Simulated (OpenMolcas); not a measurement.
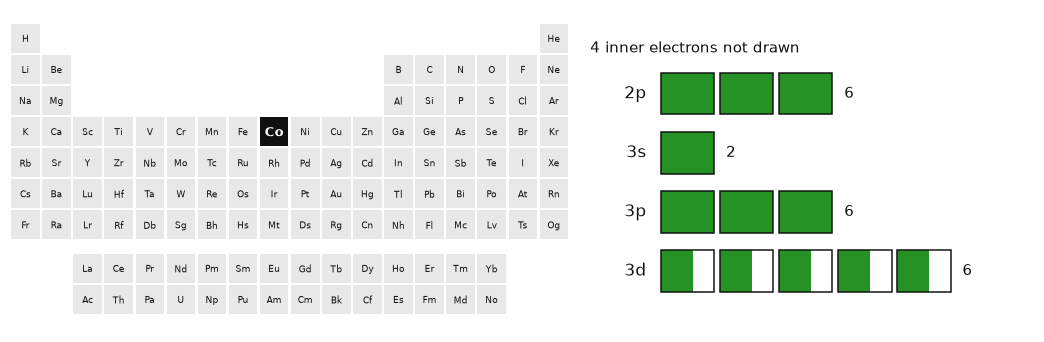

Fig. 1: Left, the place of cobalt in the periodic table; right, the outer shells of the leading configuration of the lowest level: a box for each of the 2l + 1 orbitals, shaded by the share of the shell that is filled, with the electron count at the right.

## Multiconfigurational calculation, with input and output: Co³⁺

Co³⁺, among 5 point charges of −2.5 e at 2.07 Å, square pyramid (C4v), axial distortion 0.86, whose field is part of the energies. Computed at this level: state-averaged SS-CASPT2, IPEA shift 0.25, imaginary shift 0.1 hartree, closed shells 3s 3p correlated, active space 6 electrons in the shell 3d, basis ANO-RCC-VDZP, DKH2 scalar Hamiltonian, spin-orbit coupling by RASSI with atomic mean-field integrals (OpenMolcas).

**Input file**
```
&GATEWAY
Coord
1

Co 0.0 0.0 0.0
Basis=ANO-RCC-VDZP
Group=NoSym
NoMove
AngMom=0.0 0.0 0.0
AMFI
XField
5 Angstrom 0
2.070000 0.000000 0.000000 -2.500000
0.000000 2.070000 0.000000 -2.500000
-2.070000 0.000000 0.000000 -2.500000
0.000000 -2.070000 0.000000 -2.500000
0.000000 0.000000 1.780200 -2.500000
&SEWARD
&RASSCF
FileOrb=start.orb
Symmetry=1
Spin=5
nActEl=6 0 0
Inactive=9
Ras2=5
CIRoot=5 5 1
SDav=5
CIMx=300
Iter=120 100
PrWF=0.3
OrbListing=Nothing
MaxOrb=0
>>> COPY $Project.JobIph JOB001
&RASSCF
FileOrb=start.orb
Symmetry=1
Spin=3
nActEl=6 0 0
Inactive=9
Ras2=5
CIRoot=45 45 1
SDav=45
CIMx=300
Iter=120 100
PrWF=0.3
OrbListing=Nothing
MaxOrb=0
>>> COPY $Project.JobIph JOB002
&RASSCF
FileOrb=start.orb
Symmetry=1
Spin=1
nActEl=6 0 0
Inactive=9
Ras2=5
CIRoot=50 50 1
SDav=50
CIMx=300
Iter=120 100
PrWF=0.3
OrbListing=Nothing
MaxOrb=0
>>> COPY $Project.JobIph JOB003
&RASSI
NrOfJobIphs=3 5 45 50
1 2 3 4 5
1 2 3 4 5 6 7 8 9 10 11 12 13 14 15 16 17 18 19 20 21 22 23 24 25 26 27
28 29 30 31 32 33 34 35 36 37 38 39 40 41 42 43 44 45
1 2 3 4 5 6 7 8 9 10 11 12 13 14 15 16 17 18 19 20 21 22 23 24 25 26 27
28 29 30 31 32 33 34 35 36 37 38 39 40 41 42 43 44 45 46 47 48 49 50
IphNames
JOB001
JOB002
JOB003
EJob
SpinOrbit
DIPRint=1.0
SOCoupling=1000.0
Subsets=2
Property=9
'ANGMOM' 1 'ANGMOM' 2 'ANGMOM' 3 'MLTPL  1' 1 'MLTPL  1' 2 'MLTPL  1' 3
'AMFI' 1 'AMFI' 2 'AMFI' 3
SOProperty=3
'ANGMOM' 1 'ANGMOM' 2 'ANGMOM' 3
>>> COPY JOB001 $Project.JobIph
&CASPT2
Multistate=5 1 2 3 4 5
NoMult
Frozen=5
IPEA=0.25
Imaginary=0.1
MaxIter=60
WThr=0.0 0.3 0.05
PrWF=0.5
NoMix
>>> COPY JOB002 $Project.JobIph
&CASPT2
Multistate=45 1 2 3 4 5 6 7 8 9 10 11 12 13 14 15 16 17 18 19 20 21 22
23 24 25 26 27 28 29 30 31 32 33 34 35 36 37 38 39 40 41 42 43 44 45
NoMult
Frozen=5
IPEA=0.25
Imaginary=0.1
MaxIter=60
WThr=0.0 0.3 0.05
PrWF=0.5
NoMix
>>> COPY JOB003 $Project.JobIph
&CASPT2
Multistate=50 1 2 3 4 5 6 7 8 9 10 11 12 13 14 15 16 17 18 19 20 21 22
23 24 25 26 27 28 29 30 31 32 33 34 35 36 37 38 39 40 41 42 43 44 45 46
47 48 49 50
NoMult
Frozen=5
IPEA=0.25
Imaginary=0.1
MaxIter=60
WThr=0.0 0.3 0.05
PrWF=0.5
NoMix
```

The file start.orb holds starting orbitals from an earlier step. A driver script formed the levels outside the program, from RASSI's spin-orbit matrix and the CASPT2 energies (for multi-state variants, the effective Hamiltonian), averaged over the components of each term or state. The log and the time are those of the CASPT2 step.

Hardware: 1 CPU thread, shared host.

Run as:
```bash
OMP_NUM_THREADS=1 MOLCAS_MEM=1689 MOLCAS_PROJECT=a pymolcas a.inp > a.log  # once for each step of the input, in one work folder
```

**The program's output (extracts)**
```
--- CASPT2 ---
Orbital specifications:
      -----------------------

      Symmetry species                           1
                                                 a
      Frozen orbitals                            5
      Inactive orbitals                          4
      Active orbitals                            5
      Secondary orbitals                        20
      Deleted orbitals                           0
      Number of basis functions                 34
Type of calculation                        SS-CASPT2
      Fock operator                              state-specific
      IPEA shift                                 0.25
      Real shift                                 0.00
      Imaginary shift                            0.10
      The input orbitals will be transformed to quasi-canonical
Reference energy:       -1399.7978278445
      E2 (Non-variational):      -0.3220248719
      Shift correction:          -0.0001278144
      E2 (Variational):          -0.3221526863
      Total energy:           -1400.1199805308
      Residual norm:              0.0000006190
      Reference weight:           0.95058
      Contributions to the CASPT2 correlation energy
      Active & Virtual Only:         -0.1029676401
      One Inactive Excited:          -0.1521788922
      Two Inactive Excited:          -0.0668783396
Reference energy:       -1399.7947772833
      E2 (Non-variational):      -0.3171489161
      Shift correction:          -0.0001297920
      E2 (Variational):          -0.3172787081
      Total energy:           -1400.1120559914
      Residual norm:              0.0000004225
      Reference weight:           0.95172
      Contributions to the CASPT2 correlation energy
      Active & Virtual Only:         -0.0991805928
      One Inactive Excited:          -0.1512344867
      Two Inactive Excited:          -0.0667338366
::    CASPT2 Root  1     Total energy:  -1400.11998053
::    CASPT2 Root  2     Total energy:  -1400.11205599
::    CASPT2 Root  3     Total energy:  -1400.11205599
::    CASPT2 Root  4     Total energy:  -1400.09602227
::    CASPT2 Root  5     Total energy:  -1400.07542889
--- CASPT2 ---
Orbital specifications:
      -----------------------

      Symmetry species                           1
                                                 a
      Frozen orbitals                            5
      Inactive orbitals                          4
      Active orbitals                            5
      Secondary orbitals                        20
      Deleted orbitals                           0
      Number of basis functions                 34
Type of calculation                        SS-CASPT2
      Fock operator                              state-specific
      IPEA shift                                 0.25
      Real shift                                 0.00
      Imaginary shift                            0.10
      The input orbitals will be transformed to quasi-canonical
Reference energy:       -1399.6834987304
      E2 (Non-variational):      -0.3232203619
      Shift correction:          -0.0002214848
      E2 (Variational):          -0.3234418467
      Total energy:           -1400.0069405771
      Residual norm:              0.0000004472
      Reference weight:           0.95030
      Contributions to the CASPT2 correlation energy
      Active & Virtual Only:         -0.1004637941
      One Inactive Excited:          -0.1585611228
      Two Inactive Excited:          -0.0641954451
Reference energy:       -1399.6834987304
      E2 (Non-variational):      -0.3232203599
      Shift correction:          -0.0002214850
      E2 (Variational):          -0.3234418449
      Total energy:           -1400.0069405753
      Residual norm:              0.0000004472
      Reference weight:           0.95030
      Contributions to the CASPT2 correlation energy
      Active & Virtual Only:         -0.1004637923
      One Inactive Excited:          -0.1585611222
      Two Inactive Excited:          -0.0641954454
::    CASPT2 Root  1     Total energy:  -1400.00694058
::    CASPT2 Root  2     Total energy:  -1400.00694058
::    CASPT2 Root  3     Total energy:  -1400.00875034
::    CASPT2 Root  4     Total energy:  -1400.00371762
::    CASPT2 Root  5     Total energy:  -1400.00250601
::    CASPT2 Root  6     Total energy:  -1400.00250601
::    CASPT2 Root  7     Total energy:  -1400.00234531
::    CASPT2 Root  8     Total energy:  -1399.99327315
::    CASPT2 Root  9     Total energy:  -1399.99731705
::    CASPT2 Root 10     Total energy:  -1399.99731705
::    CASPT2 Root 11     Total energy:  -1399.99789522
::    CASPT2 Root 12     Total energy:  -1400.00156532
::    CASPT2 Root 13     Total energy:  -1400.00156532
::    CASPT2 Root 14     Total energy:  -1399.99714869
::    CASPT2 Root 15     Total energy:  -1399.99849234
::    CASPT2 Root 16     Total energy:  -1399.98936863
::    CASPT2 Root 17     Total energy:  -1399.98587830
::    CASPT2 Root 18     Total energy:  -1399.98587830
::    CASPT2 Root 19     Total energy:  -1399.98132565
::    CASPT2 Root 20     Total energy:  -1399.98132565
::    CASPT2 Root 21     Total energy:  -1399.97789046
::    CASPT2 Root 22     Total energy:  -1399.97609182
::    CASPT2 Root 23     Total energy:  -1399.97367398
::    CASPT2 Root 24     Total energy:  -1399.97450466
::    CASPT2 Root 25     Total energy:  -1399.97450466
::    CASPT2 Root 26     Total energy:  -1399.96235656
::    CASPT2 Root 27     Total energy:  -1399.95815679
::    CASPT2 Root 28     Total energy:  -1399.96152866
::    CASPT2 Root 29     Total energy:  -1399.96152866
::    CASPT2 Root 30     Total energy:  -1399.95903500
--- CASPT2 ---
Orbital specifications:
      -----------------------

      Symmetry species                           1
                                                 a
      Frozen orbitals                            5
      Inactive orbitals                          4
      Active orbitals                            5
      Secondary orbitals                        20
      Deleted orbitals                           0
      Number of basis functions                 34
Type of calculation                        SS-CASPT2
      Fock operator                              state-specific
      IPEA shift                                 0.25
      Real shift                                 0.00
      Imaginary shift                            0.10
      The input orbitals will be transformed to quasi-canonical
Reference energy:       -1399.6293781240
      E2 (Non-variational):      -0.3151433375
      Shift correction:          -0.0000867639
      E2 (Variational):          -0.3152301014
      Total energy:           -1399.9446082253
      Residual norm:              0.0000009066
      Reference weight:           0.95616
      Contributions to the CASPT2 correlation energy
      Active & Virtual Only:         -0.0956605538
      One Inactive Excited:          -0.1556184276
      Two Inactive Excited:          -0.0638643562
Reference energy:       -1399.6282557328
      E2 (Non-variational):      -0.3244000686
      Shift correction:          -0.0001684124
      E2 (Variational):          -0.3245684810
      Total energy:           -1399.9528242138
      Residual norm:              0.0000002261
      Reference weight:           0.95106
      Contributions to the CASPT2 correlation energy
      Active & Virtual Only:         -0.1005820553
      One Inactive Excited:          -0.1616931968
      Two Inactive Excited:          -0.0621248165
::    CASPT2 Root  1     Total energy:  -1399.94460823
::    CASPT2 Root  2     Total energy:  -1399.95282421
::    CASPT2 Root  3     Total energy:  -1399.95282422
::    CASPT2 Root  4     Total energy:  -1399.95859247
::    CASPT2 Root  5     Total energy:  -1399.95790909
::    CASPT2 Root  6     Total energy:  -1399.93776124
::    CASPT2 Root  7     Total energy:  -1399.94411203
::    CASPT2 Root  8     Total energy:  -1399.94411203
::    CASPT2 Root  9     Total energy:  -1399.94354631
::    CASPT2 Root 10     Total energy:  -1399.94959220
::    CASPT2 Root 11     Total energy:  -1399.94597830
::    CASPT2 Root 12     Total energy:  -1399.94597830
::    CASPT2 Root 13     Total energy:  -1399.94649986
::    CASPT2 Root 14     Total energy:  -1399.93657024
::    CASPT2 Root 15     Total energy:  -1399.93376194
::    CASPT2 Root 16     Total energy:  -1399.92219321
::    CASPT2 Root 17     Total energy:  -1399.92219321
::    CASPT2 Root 18     Total energy:  -1399.91994304
::    CASPT2 Root 19     Total energy:  -1399.93031838
::    CASPT2 Root 20     Total energy:  -1399.92341050
::    CASPT2 Root 21     Total energy:  -1399.92804336
::    CASPT2 Root 22     Total energy:  -1399.92804336
::    CASPT2 Root 23     Total energy:  -1399.93309109
::    CASPT2 Root 24     Total energy:  -1399.92103989
::    CASPT2 Root 25     Total energy:  -1399.91271186
::    CASPT2 Root 26     Total energy:  -1399.90913896
::    CASPT2 Root 27     Total energy:  -1399.90913896
::    CASPT2 Root 28     Total energy:  -1399.89278588
::    CASPT2 Root 29     Total energy:  -1399.89144757
::    CASPT2 Root 30     Total energy:  -1399.89144758
```

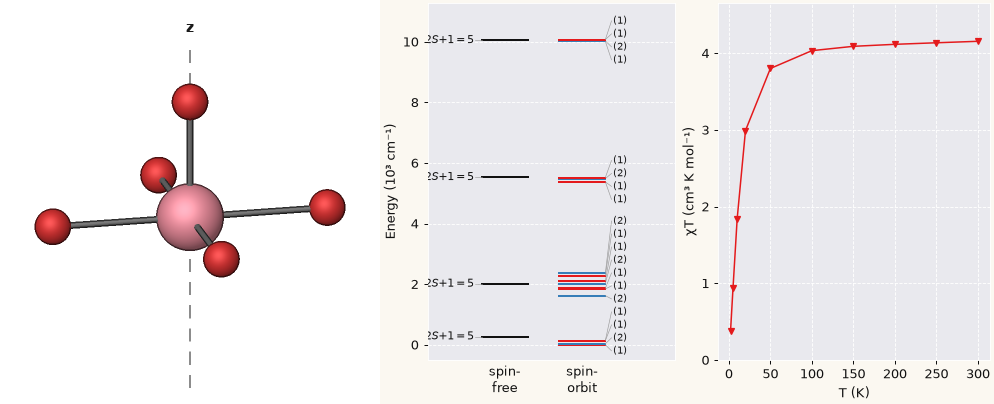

Fig. 2: Co³⁺ (3d⁶) among 5 point charges of −2.5 e at 2.07 Å, arranged as: square pyramid (C4v), axial distortion 0.86, with its levels and susceptibility. Labels give the representation in O, Td, D4 or D3 as the site allows (double group for half-integer spin) where it could be assigned and, in brackets, the degeneracy; spin-free states, where drawn, share the zero of the spin-orbit levels. Powder susceptibility by Van Vleck's formula. The ground level is non-degenerate, 100 % from states of spin multiplicity 5. The next level lies at 32 cm⁻¹. χT is 0.377 cm³ K mol⁻¹ at 2 K and 4.15 at 300 K, an effective moment of 5.77 μB.

**Results in brief**

| quantity | value |
| --- | --- |
| outcome | converged |
| energy of the lowest spin-free term | −1400.11998 hartree |
| energy of the lowest spin-orbit level | −1400.12118 hartree |
| CASPT2 correlation energy | −0.3222 hartree |
| largest spread among components of a term | 0.0 cm⁻¹ |
| lowest reference weight | 0.936 |
| wall time | 11 s |

**Notes**

Limits: point charges lack covalency, field too small at true ligand charges; small active space favours high spin, ground spin may be wrong.
